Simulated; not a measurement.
# H2S (triplet): one geometry, many settings at distance H1–H2 along a hydrogen transfer = 0.821 Å

Aim: run H2S (triplet) at one geometry under a spread of methods and options, and see what each costs and gives.

The runs use an electronic-structure code, Gaussian basis; the settings change from run to run.

5 further runs of the same task are left out: 4 that didn't finish, 1 set aside as unsound or not needed.

## 1. The geometry

The geometry derives from fragments relaxed apart (PBE0/def2-TZVP) and kept rigid, so it is no stationary point. A hydrogen atom is moved between rigid fragments.

3 atoms, charge 0, spin multiplicity 3.

Atoms are counted from 1 here; the program's logs count them from 0.

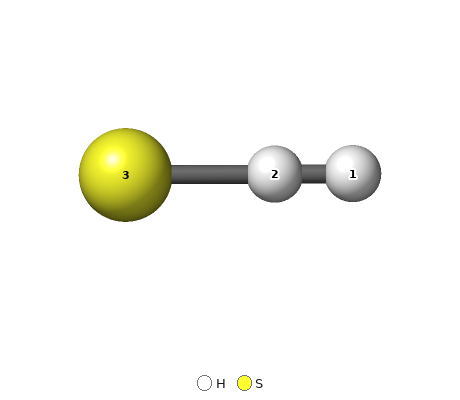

The geometry (hydrogen white, sulfur yellow); atoms are numbered from 1 in the order of the file.

## 2. MP2 on ROHF/def2-mTZVP

The input, in.yaml:

```yaml
crystal:
  periodic: [false, false, false]
  atoms:
    - {symbol: H, position_ang: [0.000000, 0.000000, -1.071000]}
    - {symbol: H, position_ang: [0.000000, 0.000000, -0.250000]}
    - {symbol: S, position_ang: [0.000000, 0.000000, 1.321000]}
basis:
  gaussian: {orbitals: def2-mTZVP}
magnetization: {spin_polarized: false, initial_magnetization: 2}
correlation: {method: mp2, electrons: outside_noble_gas}
output: {forces: true}
```

The run is started by

```console
> dft run in.yaml --threads 1 --pin off --events-out ev --progress --plain --max-ram 2393MiB
```

What it wrote:

```text
Functional definition: HF
  name "HF"
  cite "Fock, Z. Phys. 61, 126 (1930) doi:10.1007/BF01340294"
  parent pbe
  exchange = exact_x
  correlation = 0
266 factors; integrals over basis functions are off by at most 9.1e-4 eV
mean field evaluation 1: about -10845.2936 eV, gradient 7.1e0 eV
mean field evaluation 2: about -10845.2934 eV, gradient 7.1e0 eV
mean field evaluation 4: about -10845.6849 eV, gradient 7.4e-1 eV
mean field evaluation 8: about -10845.6991 eV, gradient 2.5e-3 eV
mean field evaluation 16: about -10845.6991 eV, gradient 2.7e-4 eV
mean field evaluation 32: about -10845.6934 eV, gradient 2.7e-1 eV
mean field -10845.69908658 eV, -398.5720899529 hartree, gradient 6.5e-6 eV, S^2 2.000000; 9 other end points of the search recorded, 0 dependent functions left out
mean field evaluation 64: about -10845.1338 eV, gradient 4.9e0 eV
5 core orbitals not correlated: weight in the atoms' cores, before any rotation towards them, 1.000 or more for the frozen orbitals, at most 0.000 for the correlated occupied ones
reference -10845.69908658 eV, -398.5720899529 hartree; 5, 3 occupied and 18, 20 virtual orbitals, 266 factors
second order -3.15110612 eV of doubles, -0.13176016 eV of singles
the calculation of the forces begins
Total energy: -10848.98195286 eV, -398.6927330634 hartree
Atom 0 at     0.000000     0.000000    -1.071000 Å, force    -0.000000    -0.000000    -0.135540 eV/Å
Atom 1 at     0.000000     0.000000    -0.250000 Å, force    -0.000000    -0.000000    -2.022141 eV/Å
Atom 2 at     0.000000     0.000000     1.321000 Å, force     0.000000     0.000000     2.157681 eV/Å
Dipole moment:    -0.000000     0.000000    -0.153468 e Å
```

It took 0.42 s on 1 thread of Arm Neoverse V1, shared host.

## 3. CCSDT(Q)/B on ROHF/def2-SVP

Changes to in.yaml since step 2:

```diff
@@ -7,5 +7,4 @@
 basis:
-  gaussian: {orbitals: def2-mTZVP}
+  gaussian: {orbitals: def2-SVP}
 magnetization: {spin_polarized: false, initial_magnetization: 2}
-correlation: {method: mp2, electrons: outside_noble_gas}
-output: {forces: true}
+correlation: {method: ccsdt_q_b, electrons: outside_noble_gas}
```

Same command.

What it wrote (excerpt; [...] marks lines left out):

```text
Functional definition: HF
  name "HF"
  cite "Fock, Z. Phys. 61, 126 (1930) doi:10.1007/BF01340294"
  parent pbe
[...]
406 factors; integrals over basis functions are off by at most 2.6e-7 eV
[...]
mean field -10842.15876381 eV, -398.4419854908 hartree, gradient 2.9e-6 eV, S^2 2.000000; 9 other end points of the search recorded, 0 dependent functions left out
[...]
determinant -10842.15876381 eV, -398.4419854908 hartree, with singles and doubles -10846.34146605 eV, -398.5956969632 hartree
determinant -10841.20100923 eV, -398.4067886591 hartree, with singles and doubles -10845.27637976 eV, -398.5565557638 hartree
5 core orbitals not correlated: weight in the atoms' cores, before any rotation towards them, 1.000 or more for the frozen orbitals, at most 0.000 for the correlated occupied ones
reference -10842.15876381 eV, -398.4419854908 hartree; 5, 3 occupied and 18, 20 virtual orbitals, 406 factors
second order -3.37209431 eV of doubles, -0.12680617 eV of singles
cycle   1  -4.01408684 eV  change   -5.1e-1 eV  update   5.2e-2
[...]
cycle  12  -4.26051632 eV  change   -3.2e-7 eV  update   8.4e-7
perturbative correction -0.00318848 eV, -0.0001171744 hartree
Total energy: -10846.42246860 eV, -398.5986737520 hartree
```

It took 4.3 s on 1 thread of Arm Neoverse V1, shared host.

From the report: correlation -4.2637 eV; T1 0.022; largest double amplitude 0.07.

## 4. MP2 on ROHF/def2-mTZVP

Changes to in.yaml since step 3:

```diff
@@ -7,4 +7,4 @@
 basis:
-  gaussian: {orbitals: def2-SVP}
+  gaussian: {orbitals: def2-mTZVP}
 magnetization: {spin_polarized: false, initial_magnetization: 2}
-correlation: {method: ccsdt_q_b, electrons: outside_noble_gas}
+correlation: {method: mp2, electrons: outside_noble_gas}
```

The command is unchanged.

What it wrote (excerpt; [...] marks lines left out):

```text
Functional definition: HF
  name "HF"
  cite "Fock, Z. Phys. 61, 126 (1930) doi:10.1007/BF01340294"
  parent pbe
[...]
266 factors; integrals over basis functions are off by at most 9.1e-4 eV
[...]
mean field -10845.69908658 eV, -398.5720899529 hartree, gradient 6.5e-6 eV, S^2 2.000000; 9 other end points of the search recorded, 0 dependent functions left out
[...]
5 core orbitals not correlated: weight in the atoms' cores, before any rotation towards them, 1.000 or more for the frozen orbitals, at most 0.000 for the correlated occupied ones
reference -10845.69908658 eV, -398.5720899529 hartree; 5, 3 occupied and 18, 20 virtual orbitals, 266 factors
second order -3.15110612 eV of doubles, -0.13176016 eV of singles
Total energy: -10848.98195286 eV, -398.6927330634 hartree
```

Wall time 0.36 s (1 thread of Arm Neoverse V1, shared host).

## 5. BCCD on UHF/def2-SVPD

The input, in.yaml:

```yaml
crystal:
  periodic: [false, false, false]
  atoms:
    - {symbol: H, position_ang: [0.000000, 0.000000, -1.071000]}
    - {symbol: H, position_ang: [0.000000, 0.000000, -0.250000]}
    - {symbol: S, position_ang: [0.000000, 0.000000, 1.321000]}
basis:
  gaussian: {orbitals: def2-SVPD}
magnetization: {spin_polarized: true, initial_magnetization: 2}
hamiltonian: {pseudopotentials: {relativity: none}}
correlation: {method: bccd, electrons: all, diis_vectors: 12}
```

Same command.

What it wrote (excerpt; [...] marks lines left out):

```text
Functional definition: HF
  name "HF"
  cite "Fock, Z. Phys. 61, 126 (1930) doi:10.1007/BF01340294"
  parent pbe
[...]
405 factors; integrals over basis functions are off by at most 8.2e-4 eV
[...]
mean field -10842.57864562 eV, -398.4574158629 hartree, gradient 8.3e-7 eV, S^2 2.031977; 6 other end points of the search recorded, 0 dependent functions left out
determinant -10842.57864562 eV, -398.4574158629 hartree, with singles and doubles -10847.10376072 eV, -398.6237107755 hartree
determinant -10841.46949453 eV, -398.4166553118 hartree, with singles and doubles -10845.95935875 eV, -398.5816547787 hartree
reference -10842.57864562 eV, -398.4574158629 hartree; 10, 8 occupied and 33, 35 virtual orbitals, 405 factors
second order -3.79263852 eV of doubles, -0.00000000 eV of singles
cycle   1  -4.50910632 eV  change   -1.7e-1 eV  update   1.7e-2
[...]
cycle   8  -4.51567083 eV  change    6.9e-7 eV  update   8.7e-6
Total energy: -10847.09431646 eV, -398.6233637051 hartree
```

It took 2.2 s on 1 thread of Arm Neoverse V1, shared host.

From the report: ⟨S²⟩ of the determinant 2.032 (pure triplet: 2.00); correlation -4.5157 eV; largest double amplitude 0.04.

## 6. The runs in one table

| level | correlated | functions | energy (eV) | time |
| --- | --- | --- | --- | --- |
| MP2 on ROHF/def2-mTZVP | outside noble gas | 28 | -10848.9820 | 0.42 s |
| CCSDT(Q)/B on ROHF/def2-SVP | outside noble gas | 28 | -10846.4225 | 4.3 s |
| MP2 on ROHF/def2-mTZVP | outside noble gas | 28 | -10848.9820 | 0.36 s |
| BCCD on UHF/def2-SVPD | all | 43 | -10847.0943 | 2.2 s |

## 7. What came out

| quantity | value |
| --- | --- |
| runs | 4 |
| quickest | MP2 on ROHF/def2-mTZVP, 0.36 s |
| slowest | CCSDT(Q)/B on ROHF/def2-SVP, 4.3 s |

**Reading.** Total energies in different bases, with other cores or another treatment of relativity can't be set against each other. CCSDT(Q)/B on ROHF/def2-SVP took 12 times as long as MP2 on ROHF/def2-mTZVP; the jobs differ in more than the method.
